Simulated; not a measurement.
# Ba₃Lu₄O₉: crystal structure

Ba₃Lu₄O₉ in the trigonal space group R3, with a = 5.960 Å and c = 24.742 Å. Cell and atoms were relaxed with PBEsol.

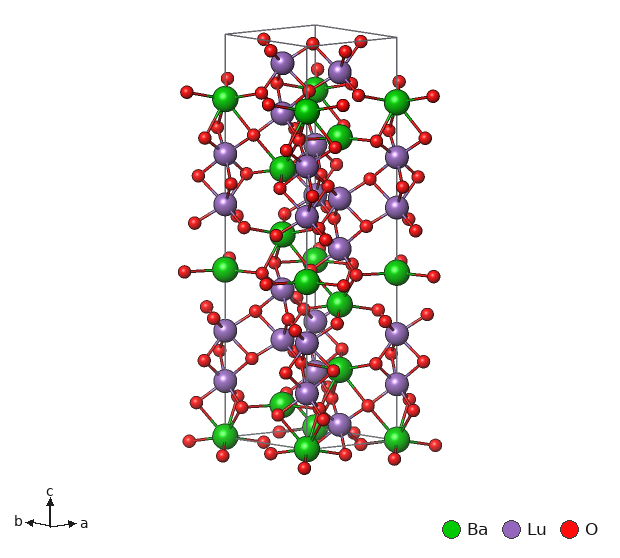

Thin lines mark the conventional cell. Atoms beyond the cell are drawn where they complete the neighbours of those inside.

Of the 9 Ba atoms in the cell, 6 have six O neighbours, 2.65–2.74 Å away. The other 3 have three O neighbours, 2.70 Å away, in a flat triangle. Of the 12 Lu atoms in the cell, 9 have six O neighbours, 2.15–2.35 Å away. The other 3 have six O neighbours, 2.16–2.24 Å away, at the corners of a distorted octahedron. Taken together, the bonds run through the whole crystal in three dimensions.

With 3 formula units in a cell of 761.1 Å³ the density is 8.22 g/cm³. Whether Ba₃Lu₄O₉ takes this structure at room conditions isn't tested here.

Run time: 3.6 min on 4 threads of Arm Neoverse V2, shared host (cell relaxation, PBEsol, Ba3Lu4O9, 16 atoms, k-mesh 5×5×5, cutoff 420 eV).
